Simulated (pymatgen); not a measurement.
# Diffraction lines of GaAs

GaAs is hexagonal, space group P6₃mc (No. 186). The X-ray powder pattern was calculated from the crystal structure from 0° to 65° for X-rays of 1.2729 Å (kinematic theory, neutral, spherical atoms, the atoms at rest). Lines under 0.5 % of the strongest are left out.

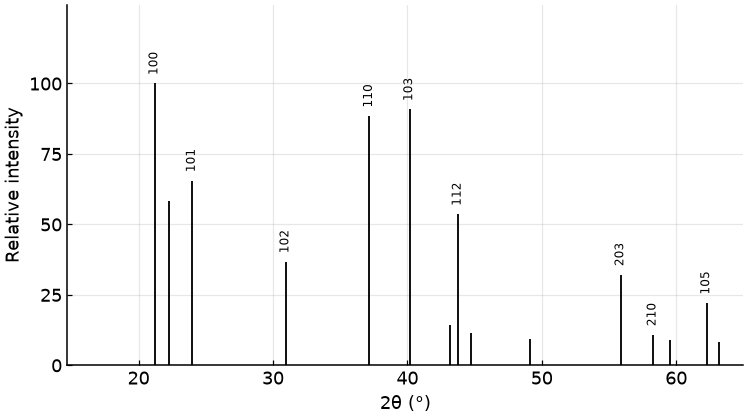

**What d belongs to the highest line, at 2θ = 21.21°?** d = λ / (2 sin θ) = 1.2729 / (2 × sin 10.605°) = 3.458 Å; the planes are (100).

**Where would the line at 43.77° stand with Mo Kα radiation (0.71073 Å)?** The spacing stays at 1.707 Å, so sin θ = 0.71073 / (2 × 1.707) = 0.2082 and 2θ = 24.0°.

**(100) stands at 21.21° and (002) at 22.29°. What are a and c of this hexagonal cell?** (100) gives a = d√(4(h² + hk + k²)/3) = 3.459 × 1.155 = 4.00 Å; (002) gives c = 2d = 2 × 3.293 = 6.59 Å.

Run time: 1.2 s on 1 thread of Intel Xeon 6975P-C (Granite Rapids), shared host (pymatgen, X-ray powder pattern, GaAs).
